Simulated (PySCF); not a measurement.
# methacrylic acid (C₄H₆O₂): NMR shifts, electronic excitations and K edges in gas and solvents

Aim: compute the NMR shifts, electronic excitations and K edges of methacrylic acid (C₄H₆O₂) (`C=C(C)C(=O)O`), and see what a dielectric continuum does where one was used.

Programs: PySCF 2.14.0, with density-fitted response routines of our own. Each step states its level of theory. These are calculated values for one molecule, in the gas phase or a continuum, unless marked as measured. Atoms count from 0, in the outputs and in this text.

**Experimental background.**

From Muller, Mokrushina, Arlt, J. Chem. Eng. Data 57 (2012) 1231, supporting information: dipole moment (phase not stated) 1.65 D.

How close the calculation comes is told below.

### Step 1. Starting geometry

12 atoms, charge 0, multiplicity 1; geometry from: GFN2-xTB.

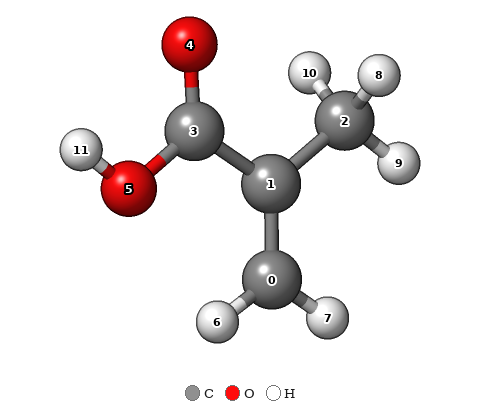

The starting geometry (carbon grey, oxygen red, hydrogen white), atoms numbered.

### Step 2. Optimising the geometry at PBE0-D3(BJ)/def2-SVP

Job settings and geometry (Å):

```
{"job": {"xc": "PBE0", "basis": "def2-SVP", "d3": "d3bj", "grid": 1, "kind": "geom"}, "charge": 0, "multiplicity": 1}
C     -0.847396     1.125671    -0.592765
C     -0.223687     0.041927    -0.142152
C     -0.706914    -1.357073    -0.351617
C      1.040789     0.147809     0.628343
O      1.654158    -0.794731     1.064006
O      1.464218     1.409835     0.808704
H     -0.459567     2.113422    -0.416587
H     -1.764953     1.051491    -1.151934
H     -0.859171    -1.842695     0.610690
H     -1.635125    -1.368036    -0.914812
H      0.048468    -1.931811    -0.884626
H      2.290381     1.403504     1.316737
```

The run is started by

```
OMP_NUM_THREADS=1 python probes_run.py task.json out
```

One launch serves the whole session: the jobs run in the order shown.

Output:

```text
step   0  E = -305.92143411  max force = 0.010256
step   1  E = -305.92230100  max force = 0.003931
step   2  E = -305.92246860  max force = 0.004942
step   3  E = -305.92255760  max force = 0.001703
step   4  E = -305.92259594  max force = 0.002402
step   5  E = -305.92262187  max force = 0.000344
step   6  E = -305.92262917  max force = 0.000321
optimisation converged
```

It took 80 s on 1 thread, shared host.

Relaxation path:

```
step  energy from step 0 (eV)  largest force component (eV/Å)
   0                   0.0000                          0.5274
   1                  -0.0236                          0.2021
   2                  -0.0281                          0.2541
   3                  -0.0306                          0.0876
   4                  -0.0316                          0.1235
   5                  -0.0323                          0.0177
   6                  -0.0325                          0.0165
```

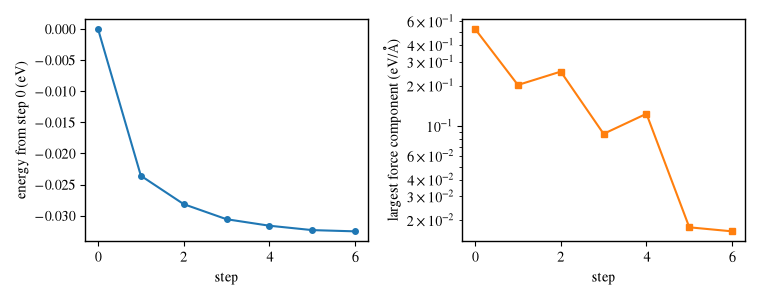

Energy and largest force along the relaxation.

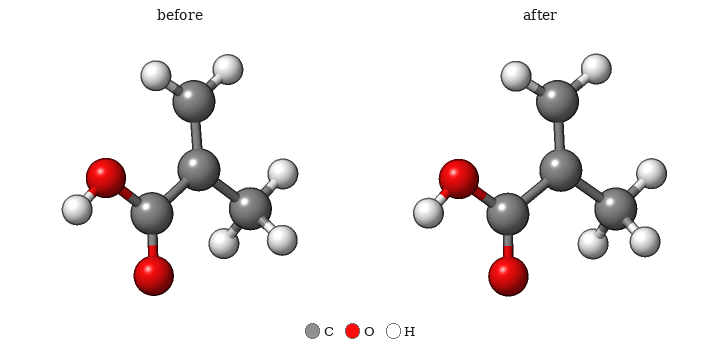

The geometry before (left) and after (right).

Close pairs (by a distance rule), those that changed most:

```
  bond  before (Å)  after (Å)  change (Å)
 C0–H7       1.077      1.093      +0.016
 C0–H6       1.076      1.091      +0.016
C2–H10       1.089      1.101      +0.013
 C2–H9       1.086      1.098      +0.012
 C2–H8       1.089      1.101      +0.012
 C0–C1       1.329      1.339      +0.010
 C1–C3       1.485      1.490      +0.005
 C3–O5       1.343      1.341      -0.003
```

The end geometry stands in the next job.

```
                         at the end point                value
rotational constants (GHz, main isotopes)  5.390, 3.526, 2.160
                        dipole moment (D)                 1.56
```

### Step 3. Nuclear shieldings: PBE0/pcSseg-1 in benzene

Job settings and geometry (Å):

```
{"job": {"kind": "nmr", "xc": "PBE0", "basis": "pcSseg-1", "solvent": "benzene", "pop": true}, "charge": 0, "multiplicity": 1}
C     -0.869056     1.018340    -0.718728
C     -0.289511    -0.077585    -0.212002
C     -0.714722    -1.479131    -0.513205
C      0.871682     0.038569     0.714284
O      1.438314    -0.912232     1.194079
O      1.245716     1.299437     0.974570
H     -0.509118     2.016337    -0.462954
H     -1.720361     0.939094    -1.400247
H     -0.933957    -2.028180     0.415097
H     -1.602748    -1.494113    -1.158788
H      0.097445    -2.031812    -1.010814
H      2.004438     1.233952     1.573331
```

Level: GIAO PBE0/pcSseg-1 NMR shielding, non-relativistic, IEF-PCM benzene.

Output:

```text
coarse grid: 10240 points
cycle   1  E = -305.9064506663  dE =  8.944e-01  |g| = 9.024e-01  |ddm| = 3.094e+00
cycle   2  E = -305.6421147548  dE =  2.643e-01  |g| = 1.510e+00  |ddm| = 1.822e+00
cycle   3  E = -306.0455407806  dE = -4.034e-01  |g| = 2.499e-01  |ddm| = 1.318e+00
cycle   4  E = -306.0568720449  dE = -1.133e-02  |g| = 6.647e-02  |ddm| = 2.089e-01
cycle   5  E = -306.0575255863  dE = -6.535e-04  |g| = 2.067e-02  |ddm| = 4.869e-02
cycle   6  E = -306.0576205844  dE = -9.500e-05  |g| = 5.033e-03  |ddm| = 1.929e-02
cycle   7  E = -306.0576255144  dE = -4.930e-06  |g| = 2.020e-03  |ddm| = 4.691e-03
final grid: 99480 points
cycle   8  E = -306.1136030553  dE = -1.243e-05  |g| = 1.179e-02  |ddm| = 2.127e-02
cycle   9  E = -306.1135564328  dE =  4.662e-05  |g| = 1.971e-02  |ddm| = 2.286e-02
cycle  10  E = -306.1136292430  dE = -7.281e-05  |g| = 2.242e-03  |ddm| = 1.490e-02
cycle  11  E = -306.1136302029  dE = -9.599e-07  |g| = 3.116e-04  |ddm| = 1.542e-03
cycle  12  E = -306.1136302164  dE = -1.349e-08  |g| = 1.327e-04  |ddm| = 2.561e-04
cycle  13  E = -306.1136302202  dE = -3.739e-09  |g| = 3.725e-05  |ddm| = 1.218e-04
cycle  14  E = -306.1136302205  dE = -3.278e-10  |g| = 9.528e-06  |ddm| = 3.803e-05
converged SCF energy = -306.1136302205

GIAO shielding tensors (ppm)
atom      isotropic    diamagn.    paramagn.     s11        s22        s33       span
  0 C       47.504     253.182    -205.678    -71.498     59.618    154.392    225.890
  1 C       41.160     261.400    -220.240    -73.176     53.128    143.529    216.705
  2 C      163.493     244.584     -81.091    153.525    154.298    182.657     29.133
  3 C       13.883     248.953    -235.070    -81.865     46.388     77.125    158.990
  4 O      -81.959     403.287    -485.245   -311.405   -215.211    280.741    592.146
  5 O      136.064     393.051    -256.987    -18.435    166.699    259.928    278.363
  6 H       24.593      30.309      -5.716     21.892     23.052     28.835      6.943
  7 H       25.040      29.960      -4.920     21.962     24.228     28.932      6.970
  8 H       29.127      28.483       0.644     25.284     27.647     34.450      9.166
  9 H       29.532      28.947       0.585     25.516     28.516     34.563      9.047
 10 H       29.171      28.378       0.794     25.523     27.338     34.653      9.130
 11 H       25.330      30.299      -4.968     20.723     22.070     33.198     12.475
```

Run time: 32 s. Hardware: 1 thread, shared host.

The references, computed at this level on geometries of the same kind, shield at (ppm): 1H TMS 31.25, 13C TMS 184.9, 17O H2O 338.8. Their shielding less the atom's gives the shift. The references are single molecules in the same continuum, so shifts against H2O, NH3, PH3, H3PO4 or CFCl3 are not on the usual liquid scales and can be off by tens of ppm. Atoms listed in one row are averaged.

```
      atoms                               environment  σ (ppm)  δ (ppm)
         C3                    carboxylic acid carbon     13.9    171.0
         C1                α carbon of a C=C–C=O unit     41.2    143.7
         C0                β carbon of a C=C–C=O unit     47.5    137.4
         C2                     allylic methyl carbon    163.5     21.4
         H6  hydrogen on a β carbon of a C=C–C=O unit    24.59     6.66
         H7  hydrogen on a β carbon of a C=C–C=O unit    25.04     6.21
        H11       hydrogen on an acid hydroxyl oxygen    25.33     5.92
H8, H9, H10      hydrogen on an allylic methyl carbon    29.28     1.98
         O4                           carbonyl oxygen    -82.0    420.7
         O5                      acid hydroxyl oxygen    136.1    202.7
```

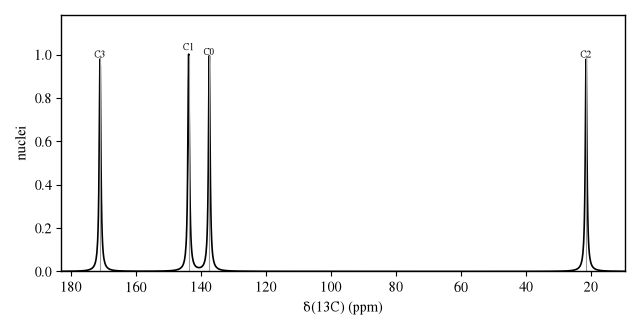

13C lines at the computed shifts, without couplings. Lines are broadened to a width of 0.60 ppm (Lorentzian).

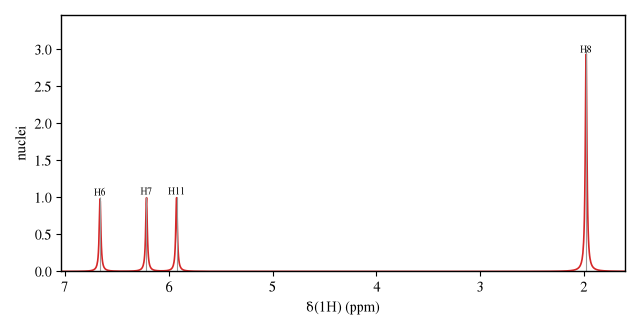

1H lines at the computed shifts, without couplings. Lines are broadened to a width of 0.02 ppm (Lorentzian).

Charges from the same density, by scheme (e):

```
atoms  Mulliken    IAO  Hirshfeld  ESP fit
   C0     -0.01  -0.27      -0.08    -0.54
   C1     -0.52  -0.04      -0.01     0.20
   C2     -0.15  -0.42      -0.12    -0.56
   C3      0.55   0.52       0.21     0.64
   O4     -0.43  -0.49      -0.28    -0.55
   O5     -0.37  -0.48      -0.16    -0.61
```

Mulliken charges:

```
atom  value (e)
  C0      -0.01
  C1      -0.52
  C2      -0.15
  C3       0.55
  O4      -0.43
  O5      -0.37
  H6       0.14
  H7       0.13
  H8       0.14
  H9       0.12
 H10       0.14
 H11       0.25
```

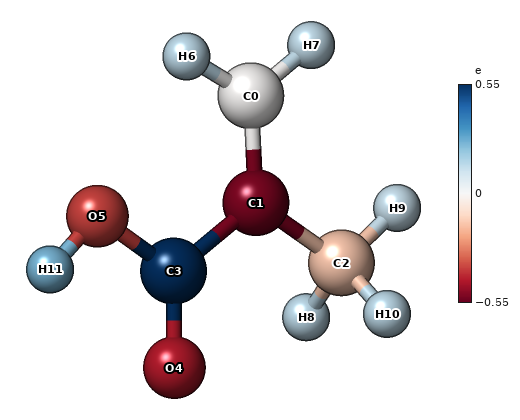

Mulliken charges, as colours on the atoms.

Mayer bond orders: C0–C1 1.92, C1–C2 1.06, C1–C3 0.96, C3–O4 1.94, C3–O5 1.16.

### Step 4. Nuclear shieldings: PBE0/pcSseg-1 in chloroform

Settings changed since step 3:

```diff
@@ -1,2 +1,2 @@
-{"job": {"kind": "nmr", "xc": "PBE0", "basis": "pcSseg-1", "solvent": "benzene", "pop": true}, "charge": 0, "multiplicity": 1}
+{"job": {"kind": "nmr", "xc": "PBE0", "basis": "pcSseg-1", "solvent": "chloroform", "pop": false}, "charge": 0, "multiplicity": 1}
 C     -0.869056     1.018340    -0.718728
```

Level: GIAO PBE0/pcSseg-1 NMR shielding, non-relativistic, IEF-PCM chloroform.

Output:

```text
coarse grid: 10240 points
cycle   1  E = -305.9113991370  dE =  8.895e-01  |g| = 8.981e-01  |ddm| = 3.093e+00
cycle   2  E = -305.6649404470  dE =  2.465e-01  |g| = 1.477e+00  |ddm| = 1.753e+00
cycle   3  E = -306.0499627535  dE = -3.850e-01  |g| = 2.307e-01  |ddm| = 1.250e+00
cycle   4  E = -306.0595460532  dE = -9.583e-03  |g| = 6.422e-02  |ddm| = 1.925e-01
cycle   5  E = -306.0601607731  dE = -6.147e-04  |g| = 1.923e-02  |ddm| = 4.605e-02
cycle   6  E = -306.0602429445  dE = -8.217e-05  |g| = 4.361e-03  |ddm| = 1.732e-02
cycle   7  E = -306.0602465299  dE = -3.585e-06  |g| = 1.787e-03  |ddm| = 3.997e-03
final grid: 99480 points
cycle   8  E = -306.1162133420  dE = -1.335e-05  |g| = 1.164e-02  |ddm| = 2.133e-02
cycle   9  E = -306.1161720113  dE =  4.133e-05  |g| = 1.894e-02  |ddm| = 2.202e-02
cycle  10  E = -306.1162389127  dE = -6.690e-05  |g| = 2.145e-03  |ddm| = 1.414e-02
cycle  11  E = -306.1162397946  dE = -8.819e-07  |g| = 2.976e-04  |ddm| = 1.468e-03
cycle  12  E = -306.1162398067  dE = -1.214e-08  |g| = 1.265e-04  |ddm| = 2.406e-04
cycle  13  E = -306.1162398100  dE = -3.324e-09  |g| = 3.189e-05  |ddm| = 1.074e-04
cycle  14  E = -306.1162398103  dE = -2.323e-10  |g| = 9.001e-06  |ddm| = 3.262e-05
converged SCF energy = -306.1162398103

GIAO shielding tensors (ppm)
atom      isotropic    diamagn.    paramagn.     s11        s22        s33       span
  0 C       46.705     253.133    -206.428    -72.605     57.807    154.912    227.518
  1 C       41.281     261.549    -220.268    -72.707     53.182    143.368    216.075
  2 C      163.789     244.684     -80.895    154.007    154.427    182.934     28.927
  3 C       13.273     248.875    -235.603    -80.957     43.644     77.131    158.088
  4 O      -74.451     403.635    -478.087   -300.423   -205.937    283.006    583.429
  5 O      135.895     393.323    -257.428    -21.129    170.471    258.342    279.472
  6 H       24.537      30.277      -5.740     21.795     23.029     28.787      6.992
  7 H       24.933      29.840      -4.907     21.864     24.104     28.831      6.967
  8 H       29.155      28.515       0.640     25.309     27.674     34.482      9.173
  9 H       29.447      28.869       0.578     25.402     28.400     34.540      9.138
 10 H       29.189      28.399       0.790     25.536     27.351     34.680      9.144
 11 H       25.080      30.102      -5.022     20.522     21.679     33.038     12.516
```

It took 29 s on 1 thread, shared host.

In short: δ C3 171.9, C1 143.9, C0 138.5, C2 21.4, H6 6.71, H7 6.31 ppm.

### Step 5. TDDFT and polarisability: CAM-B3LYP/def2-SVPD

Settings changed since step 4:

```diff
@@ -1,2 +1,2 @@
-{"job": {"kind": "nmr", "xc": "PBE0", "basis": "pcSseg-1", "solvent": "chloroform", "pop": false}, "charge": 0, "multiplicity": 1}
+{"job": {"kind": "uv", "xc": "CAM-B3LYP", "basis": "def2-SVPD", "dynamic": true, "nstates": 6, "ntriplets": 0}, "charge": 0, "multiplicity": 1}
 C     -0.869056     1.018340    -0.718728
```

With the program's defaults for keys left out, this is: TDDFT CAM-B3LYP/def2-SVPD, vertical, gas phase, core orbitals frozen in the response.

Output:

```text
coarse grid: 10240 points
cycle   1  E = -305.9082794761  dE =  9.709e-01  |g| = 9.184e-01  |ddm| = 6.128e+00
cycle   2  E = -305.7354240153  dE =  1.729e-01  |g| = 1.376e+00  |ddm| = 3.308e+00
cycle   3  E = -306.0698691084  dE = -3.344e-01  |g| = 1.758e-01  |ddm| = 2.209e+00
cycle   4  E = -306.0750190012  dE = -5.150e-03  |g| = 6.771e-02  |ddm| = 2.490e-01
cycle   5  E = -306.0758193302  dE = -8.003e-04  |g| = 1.335e-02  |ddm| = 9.201e-02
cycle   6  E = -306.0758599805  dE = -4.065e-05  |g| = 4.327e-03  |ddm| = 3.202e-02
cycle   7  E = -306.0758646492  dE = -4.669e-06  |g| = 1.433e-03  |ddm| = 1.106e-02
final grid: 99480 points
cycle   8  E = -306.1437953578  dE = -2.668e-05  |g| = 3.481e-03  |ddm| = 8.872e-02
cycle   9  E = -306.1437939330  dE =  1.425e-06  |g| = 4.579e-03  |ddm| = 1.442e-02
cycle  10  E = -306.1437982638  dE = -4.331e-06  |g| = 6.300e-04  |ddm| = 6.270e-03
cycle  11  E = -306.1437983392  dE = -7.547e-08  |g| = 2.307e-04  |ddm| = 1.044e-03
cycle  12  E = -306.1437983493  dE = -1.004e-08  |g| = 9.402e-05  |ddm| = 5.789e-04
cycle  13  E = -306.1437983515  dE = -2.212e-09  |g| = 1.904e-05  |ddm| = 1.557e-04
cycle  14  E = -306.1437983516  dE = -1.204e-10  |g| = 5.535e-06  |ddm| = 7.046e-05
converged SCF energy = -306.1437983516

Static polarisability (au): isotropic 57.239, principal 39.494 59.611 72.611

Singlet excitations
state   eV       nm        f      main configurations
  1   5.1654    240.0   0.00009   H-1->L 0.93
  2   6.2133    199.5   0.30865   H->L 0.96
  3   7.3557    168.6   0.06560   H-2->L 0.71, H-1->L+1 0.22
  4   7.5595    164.0   0.00678   H->L+1 0.79, H->L+2 0.16
  5   7.7019    161.0   0.00033   H-3->L 0.57, H-4->L 0.36
  6   7.8603    157.7   0.08202   H-1->L+1 0.67, H-2->L 0.23
```

It took 61 s on 1 thread, shared host.

Frontier orbitals and where they lie:

```
orbital      eV                       atoms
 HOMO−3  -12.17   C2 29 %, C0 21 %, C1 13 %
 HOMO−2  -10.96   O5 43 %, O4 40 %, C3 12 %
 HOMO−1   -9.78    O4 66 %, O5 11 %, C3 9 %
   HOMO   -9.32    C0 35 %, C1 33 %, C2 9 %
   LUMO   -0.32   C0 27 %, C1 19 %, C3 18 %
 LUMO+1    1.03  O5 28 %, C3 19 %, H11 12 %
 LUMO+2    1.63   C2 18 %, O5 16 %, H9 12 %
```

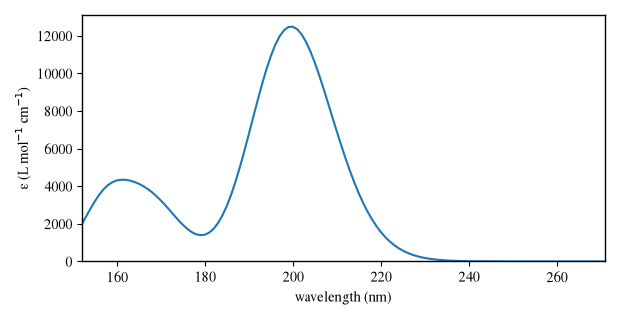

Absorption spectrum: each of the 6 states is a Gaussian band of 0.4 eV half-width at 1/e. Beyond the last state computed it falls off for lack of states.

Ground-state properties from the same run:

```
           property  computed  measured
  dipole moment (D)      1.82      1.65
polarisability (Å³)      8.48         –
 HOMO–LUMO gap (eV)      9.00         –
      −ε(HOMO) (eV)      9.32         –
C6 with itself (au)      1377         –
```

Measured: unstated (gas or solution; conformer average); Muller, Mokrushina, Arlt, J. Chem. Eng. Data 57 (2012) 1231, supporting information.

### Step 6. Ultraviolet spectrum: CAM-B3LYP/def2-SVPD in benzene

Settings changed since step 5:

```diff
@@ -1,2 +1,2 @@
-{"job": {"kind": "uv", "xc": "CAM-B3LYP", "basis": "def2-SVPD", "dynamic": true, "nstates": 6, "ntriplets": 0}, "charge": 0, "multiplicity": 1}
+{"job": {"kind": "uv", "xc": "CAM-B3LYP", "basis": "def2-SVPD", "solvent": "benzene", "nstates": 6, "ntriplets": 0}, "charge": 0, "multiplicity": 1}
 C     -0.869056     1.018340    -0.718728
```

Method: TDDFT CAM-B3LYP/def2-SVPD, vertical, IEF-PCM benzene (non-equilibrium linear response), core orbitals frozen in the response.

Output:

```text
coarse grid: 10240 points
cycle   1  E = -305.9179473266  dE =  9.615e-01  |g| = 9.092e-01  |ddm| = 6.148e+00
cycle   2  E = -305.7688663146  dE =  1.491e-01  |g| = 1.321e+00  |ddm| = 3.162e+00
cycle   3  E = -306.0760977337  dE = -3.072e-01  |g| = 1.510e-01  |ddm| = 2.056e+00
cycle   4  E = -306.0797840177  dE = -3.686e-03  |g| = 6.434e-02  |ddm| = 2.168e-01
cycle   5  E = -306.0805070961  dE = -7.231e-04  |g| = 1.181e-02  |ddm| = 8.352e-02
cycle   6  E = -306.0805389993  dE = -3.190e-05  |g| = 3.838e-03  |ddm| = 2.859e-02
cycle   7  E = -306.0805427557  dE = -3.756e-06  |g| = 1.181e-03  |ddm| = 9.655e-03
final grid: 99480 points
cycle   8  E = -306.1484531720  dE = -2.701e-05  |g| = 3.273e-03  |ddm| = 8.940e-02
cycle   9  E = -306.1484523538  dE =  8.182e-07  |g| = 4.088e-03  |ddm| = 1.378e-02
cycle  10  E = -306.1484557764  dE = -3.423e-06  |g| = 6.146e-04  |ddm| = 5.692e-03
cycle  11  E = -306.1484558485  dE = -7.212e-08  |g| = 2.102e-04  |ddm| = 9.929e-04
cycle  12  E = -306.1484558574  dE = -8.876e-09  |g| = 8.044e-05  |ddm| = 5.419e-04
cycle  13  E = -306.1484558590  dE = -1.581e-09  |g| = 1.870e-05  |ddm| = 1.272e-04
cycle  14  E = -306.1484558591  dE = -1.155e-10  |g| = 5.465e-06  |ddm| = 6.489e-05
converged SCF energy = -306.1484558591

Static polarisability (au): isotropic 65.054, principal 44.268 66.309 84.585

Singlet excitations
state   eV       nm        f      main configurations
  1   5.2355    236.8   0.00010   H-1->L 0.93
  2   5.9961    206.8   0.39188   H->L 0.97
  3   7.3771    168.1   0.09907   H-2->L 0.83, H-1->L+1 0.11
  4   7.5436    164.4   0.00875   H->L+1 0.82, H->L+2 0.12
  5   7.6463    162.1   0.00057   H-3->L 0.59, H-4->L 0.33
  6   7.9226    156.5   0.08798   H-1->L+1 0.78, H-2->L 0.12
```

Run time: 53 s. Hardware: 1 thread, shared host.

In short: HOMO -9.25 eV, LUMO -0.29 eV; lowest singlet 5.24 eV.

### Step 7. Ultraviolet spectrum: CAM-B3LYP/def2-SVPD in chloroform

Settings changed since step 6:

```diff
@@ -1,2 +1,2 @@
-{"job": {"kind": "uv", "xc": "CAM-B3LYP", "basis": "def2-SVPD", "solvent": "benzene", "nstates": 6, "ntriplets": 0}, "charge": 0, "multiplicity": 1}
+{"job": {"kind": "uv", "xc": "CAM-B3LYP", "basis": "def2-SVPD", "solvent": "chloroform", "nstates": 6, "ntriplets": 0}, "charge": 0, "multiplicity": 1}
 C     -0.869056     1.018340    -0.718728
```

With the program's defaults for keys left out, this is: TDDFT CAM-B3LYP/def2-SVPD, vertical, IEF-PCM chloroform (non-equilibrium linear response), core orbitals frozen in the response.

Output:

```text
coarse grid: 10240 points
cycle   1  E = -305.9230724440  dE =  9.564e-01  |g| = 9.046e-01  |ddm| = 6.159e+00
cycle   2  E = -305.7844480658  dE =  1.386e-01  |g| = 1.295e+00  |ddm| = 3.112e+00
cycle   3  E = -306.0794241260  dE = -2.950e-01  |g| = 1.396e-01  |ddm| = 1.997e+00
cycle   4  E = -306.0825143658  dE = -3.090e-03  |g| = 6.275e-02  |ddm| = 2.032e-01
cycle   5  E = -306.0832027090  dE = -6.883e-04  |g| = 1.114e-02  |ddm| = 7.975e-02
cycle   6  E = -306.0832310295  dE = -2.832e-05  |g| = 3.618e-03  |ddm| = 2.696e-02
cycle   7  E = -306.0832344105  dE = -3.381e-06  |g| = 1.065e-03  |ddm| = 9.025e-03
final grid: 99480 points
cycle   8  E = -306.1511330583  dE = -2.715e-05  |g| = 3.185e-03  |ddm| = 8.975e-02
cycle   9  E = -306.1511324857  dE =  5.726e-07  |g| = 3.871e-03  |ddm| = 1.349e-02
cycle  10  E = -306.1511355415  dE = -3.056e-06  |g| = 6.034e-04  |ddm| = 5.431e-03
cycle  11  E = -306.1511356111  dE = -6.958e-08  |g| = 2.033e-04  |ddm| = 9.702e-04
cycle  12  E = -306.1511356197  dE = -8.655e-09  |g| = 7.343e-05  |ddm| = 5.290e-04
cycle  13  E = -306.1511356210  dE = -1.312e-09  |g| = 1.896e-05  |ddm| = 1.155e-04
cycle  14  E = -306.1511356212  dE = -1.201e-10  |g| = 5.534e-06  |ddm| = 6.355e-05
converged SCF energy = -306.1511356212

Static polarisability (au): isotropic 70.316, principal 48.000 70.402 92.546

Singlet excitations
state   eV       nm        f      main configurations
  1   5.2771    234.9   0.00011   H-1->L 0.93
  2   5.9873    207.1   0.37868   H->L 0.97
  3   7.4144    167.2   0.10711   H-2->L 0.85, H-1->L+1 0.09
  4   7.5500    164.2   0.00805   H->L+1 0.84, H->L+2 0.10
  5   7.6221    162.7   0.00059   H-3->L 0.60, H-4->L 0.33
  6   7.9741    155.5   0.07780   H-1->L+1 0.80, H-2->L 0.10
```

It took 53 s on 1 thread, shared host.

In short: HOMO -9.22 eV, LUMO -0.28 eV; lowest singlet 5.28 eV.

[end of part 1 of 2]
